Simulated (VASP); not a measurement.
# Density of states of Cu

Copper (Cu) (space group Fm3̄m, No. 225), with a = 3.628 Å. A PBE calculation by VASP (13 × 13 × 13 k-points). The cell was relaxed with PBE. Zero is the Fermi level.

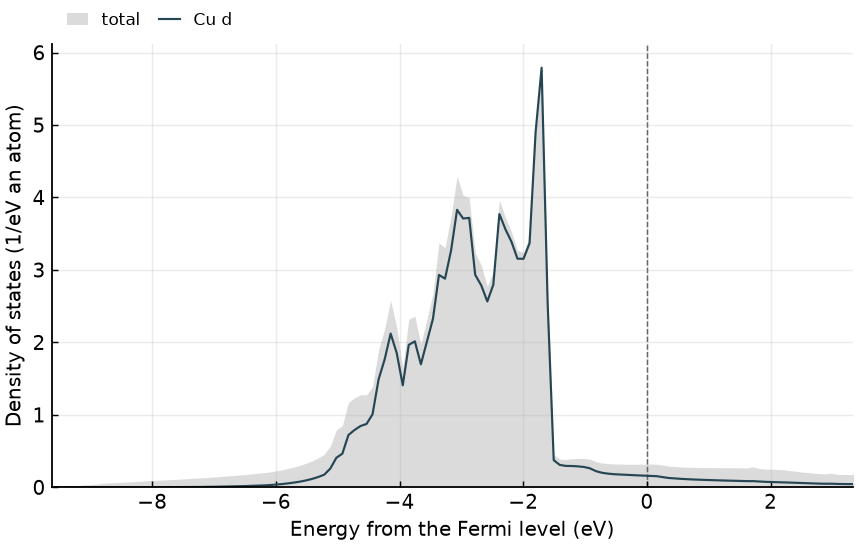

The density of states at the Fermi level is 0.32 per eV and atom. That is little beside the 1.2 that the 2 eV below average. Free of electron–phonon enhancement, the electronic heat capacity that goes with it has γ = 0.76 mJ/(mol K²). The filled states reach without a break from zero down to about −9.1 eV and hold 11 electrons an atom; taken together they are mostly Cu d (about 85 %). Shares are parts of the total, and like the curves by orbital they count only what lies inside spheres round the atoms.

Run time: 7.8 s on 2 MPI ranks of Intel Xeon Platinum 8259CL at 2.50GHz (Skylake/Cascade Lake), shared host (VASP, SCF and DOS, PBE, Cu, 1 atom, k-mesh 13×13×13, cutoff 400 eV).
